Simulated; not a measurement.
## V_C-V_C in C (Fd-3m): charge-transition levels and formation energies

Wanted: the transition levels of a complex in C (Fd-3m), from a cell of 128 host atoms with 2 C taken out.

Method: place-levels on PBEsol runs: charge-transition levels and formation energies with image-charge correction and potential alignment at the atomic sites; PAW set soft_1.

The experiments to compare with:

“Fermi level pinning by defects can explain the large reported carbon 1s binding energy variations in diamond” (2019, arxiv:1902.02958) quotes from earlier work for C, diamond (bulk crystal): band gap (band gap, experimental literature value) 5.5 eV [literature value quoted in passing in the introduction; temperature not stated].

## 1. The structure

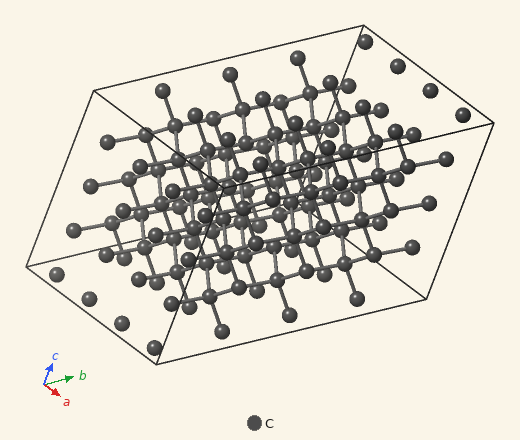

The starting structure, seen slightly off an axis (carbon dark grey). Bonds to atoms that aren't drawn are left out.

The cell holds 126 atoms: 126 C. Cell: a = 10.052 Å, b = 10.052 Å, c = 10.052 Å, α = 60.0°, β = 60.0°, γ = 60.0°. It derives from C (space group Fd-3m). Nearest the centre at fractional (0.406, 0.531, 0.531): C53 at 1.94 Å, C84 at 1.94 Å, C83 at 1.94 Å, C54 at 1.94 Å, C77 at 1.94 Å, C60 at 1.94 Å, C55 at 2.63 Å, C76 at 2.63 Å.

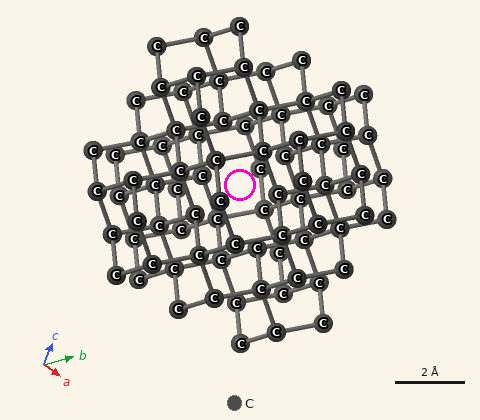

The atoms within 5 Å of the centre. A ring marks the centre wherever it is empty.

The host's dielectric constants go in as inputs: 5.87 for the electrons alone, 5.87 with the ions, from a response run on this crystal (DFPT, PBEsol) at that run's own cell.

The cell's shortest repeat is 10.1 Å.

## 2. The runs of each charge state

Levels follow from differences of total energies between charge states, each relaxed by itself.

Random displacements of about 0.05 Å break the site symmetry at the start, so that the relaxation can reach a distorted minimum if there is one. Forces are taken at one point at (¼, ¼, ¼). The cell holds 2 electrons more than the neutral one, with a uniform background that keeps it neutral on the whole.

The sampling was tested on the host first: at the k-points planned (1x1x1 shifted 0.25 0.25 0.25) its energy lies 0.034 eV an atom from the dense-mesh value, so the final energies take a denser sampling.

One state's input; the others differ in charge, spin, start and seed, and in occupations where the table says so.

The input, qm2.relax/input.yaml:

```yaml
crystal:
  lattice:
    - [0.0, 7.10752372, 7.10752372]
    - [7.10752372, 0.0, 7.10752372]
    - [7.10752372, 7.10752372, 0.0]
  atoms:
    - { symbol: C, position: [0.0, 0.0, 0.0] }
    - { symbol: C, position: [0.0625, 0.0625, 0.0625] }
[... 43 atom lines left out ...]
    - { symbol: C, position: [0.3125, 0.3125, 0.5625] }
[... 1 atom line left out ...]
    - { symbol: C, position: [0.3125, 0.3125, 0.8125] }
[... 3 atom lines left out ...]
    - { symbol: C, position: [0.3125, 0.5625, 0.3125] }
    - { symbol: C, position: [0.25, 0.5, 0.5] }
    - { symbol: C, position: [0.25, 0.5, 0.75] }
    - { symbol: C, position: [0.3125, 0.5625, 0.8125] }
[... 3 atom lines left out ...]
    - { symbol: C, position: [0.3125, 0.8125, 0.3125] }
    - { symbol: C, position: [0.25, 0.75, 0.5] }
    - { symbol: C, position: [0.3125, 0.8125, 0.5625] }
[... 14 atom lines left out ...]
    - { symbol: C, position: [0.5, 0.25, 0.5] }
    - { symbol: C, position: [0.5625, 0.3125, 0.5625] }
    - { symbol: C, position: [0.5, 0.25, 0.75] }
    - { symbol: C, position: [0.5625, 0.3125, 0.8125] }
[... 2 atom lines left out ...]
    - { symbol: C, position: [0.5, 0.5, 0.25] }
    - { symbol: C, position: [0.5625, 0.5625, 0.3125] }
    - { symbol: C, position: [0.5625, 0.5625, 0.5625] }
    - { symbol: C, position: [0.5, 0.5, 0.75] }
[... 3 atom lines left out ...]
    - { symbol: C, position: [0.5, 0.75, 0.25] }
    - { symbol: C, position: [0.5625, 0.8125, 0.3125] }
    - { symbol: C, position: [0.5, 0.75, 0.5] }
[... 34 atom lines left out ...]
    - { symbol: C, position: [0.8125, 0.8125, 0.8125] }
  host:
    repeats: [4, 4, 4]
    atoms:
      - { symbol: C, position: [0.0, 0.0, 0.0] }
      - { symbol: C, position: [0.25, 0.25, 0.25] }
total_charge: -2
basis:
  ecutwfc: 420
  xc_grid: 2
hamiltonian:
  xc: pbesol
  pseudopotentials: { kind: paw, paw: { folder: soft_1 }, xc_functional: pbe }
kpoints:
  mp_grid: { grid: [1, 1, 1], shift: [0.25, 0.25, 0.25] }
scf:
  occupations: { method: fixed }
  max_iter: 80
output:
  forces: true
  charged_corrections:
    epsilon: 5.87
    static_epsilon: 5.87
    defect_position: [0.40625, 0.53125, 0.53125]
relax:
  f_tol: 0.02
  max_steps: 80
  random_displacement: { amplitude: 0.05, seed: 7014 }
checkpoint:
  write: "../qm2.relax.run"
  compress: false
  write_wavefunctions: true
  write_every: 100000
```

On the command line:

```sh
> dft run input.yaml --threads 4 --pin off --max-ram 15073MiB --backend cpu --events-out ev --progress --plain --runs-dir out
```

Defect states can disperse in a cell of this size, so the energy is taken again at a 2×2×2 shifted mesh, on the relaxed structure.

The run of this state that the levels use, under PBEsol:

The input, qm2.point/input.yaml:

```yaml
crystal:
  checkpoint: "../qm2.relax.run"
  host: checkpoint
total_charge: -2
basis:
  ecutwfc: 420
  xc_grid: 2
hamiltonian:
  xc: pbesol
  pseudopotentials: { kind: paw, paw: { folder: soft_1 }, xc_functional: pbe }
kpoints:
  mp_grid: { grid: [2, 2, 2], shift: [0.5, 0.5, 0.5] }
scf:
  occupations: { method: fermi_dirac, width: 0.01 }
  max_iter: 80
output:
  forces: true
  eigenvalues: true
  charged_corrections:
    epsilon: 5.87
    static_epsilon: 5.87
    defect_position: [0.40625, 0.53125, 0.53125]
  eigenstates: { localisation: true }
  populations: true
checkpoint:
  read: "../qm2.relax.run"
  write: "../qm2.point.run"
  compress: false
  write_wavefunctions: false
  write_every: 100000
```

Relaxations under PBEsol at one point at (¼, ¼, ¼); times on 4 threads of Arm Neoverse V2, shared host:

```
charge  moment (μB)  occupations    outcome  steps  largest displacement against the far atoms (Å)     time
    −2            0        fixed  converged      6                                            0.08     94 s
    −2            2        fixed  converged      8                                            0.10  8.7 min
    −1            1        fixed  converged      7                                            0.10  6.8 min
     0            0        fixed  converged     11                                            0.11  3.4 min
     0            2        fixed  converged      6                                            0.09  4.1 min
    +1            1        fixed  converged      6                                            0.12  4.8 min
    +2            0        fixed  converged      7                                            0.12     93 s
    +2            2        fixed  converged      7                                            0.12  4.9 min
```

Single points under PBEsol at a 2×2×2 shifted mesh; times on 4 threads of Arm Neoverse V2, shared host:

```
charge  moment (μB)  occupations    outcome     time
    −2            0  fermi-dirac  converged  1.9 min
    −2            2  fermi-dirac  converged  2.3 min
    −1            1  fermi-dirac  converged  5.7 min
     0            0  fermi-dirac  converged  2.1 min
     0            2  fermi-dirac  converged    5 min
    +1            1  fermi-dirac  converged  2.4 min
    +2            0  fermi-dirac  converged  1.9 min
    +2            2  fermi-dirac  converged  5.6 min
```

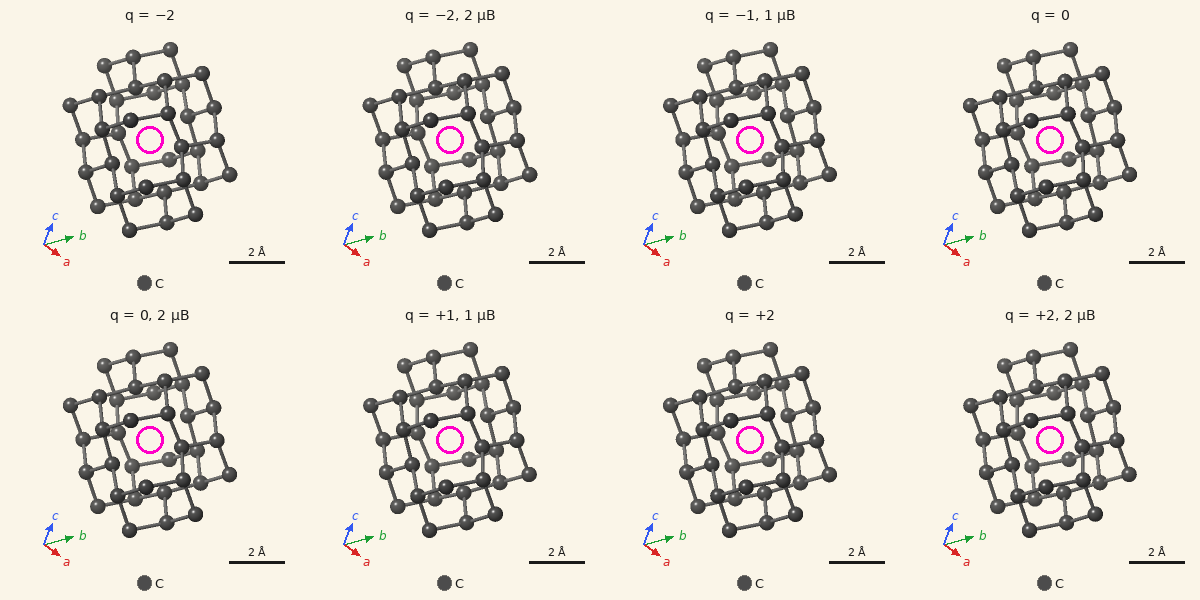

The structures near the centre after relaxation with PBEsol, by charge. A ring marks the centre wherever it is empty.

Distances (Å) from the ideal centre to the nearest atoms after relaxation with PBEsol:

```
charge  moment (μB)      1.      2.      3.      4.      5.      6.
    −2            0  C 1.99  C 1.99  C 2.00  C 2.00  C 2.01  C 2.01
    −2            2  C 2.00  C 2.00  C 2.00  C 2.00  C 2.03  C 2.03
    −1            1  C 2.00  C 2.00  C 2.01  C 2.01  C 2.02  C 2.03
     0            0  C 1.99  C 2.00  C 2.02  C 2.02  C 2.03  C 2.03
     0            2  C 2.02  C 2.02  C 2.02  C 2.02  C 2.02  C 2.03
    +1            1  C 2.02  C 2.02  C 2.03  C 2.03  C 2.05  C 2.05
    +2            0  C 2.05  C 2.05  C 2.05  C 2.05  C 2.05  C 2.06
    +2            2  C 2.03  C 2.03  C 2.03  C 2.03  C 2.04  C 2.05
```

(Continued in part 2 of 2.)

[Logs are printed without paths, hosts, clocks, repeated set-up lines and the standing remarks that a program may print on its own settings, such as how far it seeks lower states.]

[Hosts, paths, dates, database ids (printed as entryN), source tags and the programs' standing remarks are cut or masked in the printed files.]

[Where a table of states has a column of steps, it counts the stored structures, which are thinned; the runs took as many ionic steps or more.]

[A defect's name tells the site on which it was built; relaxed atoms can leave that site.]

[For some hosts the program warned that the k-mesh of the response run may be too coarse for force constants and the static dielectric constant; such warnings are not shown here.]
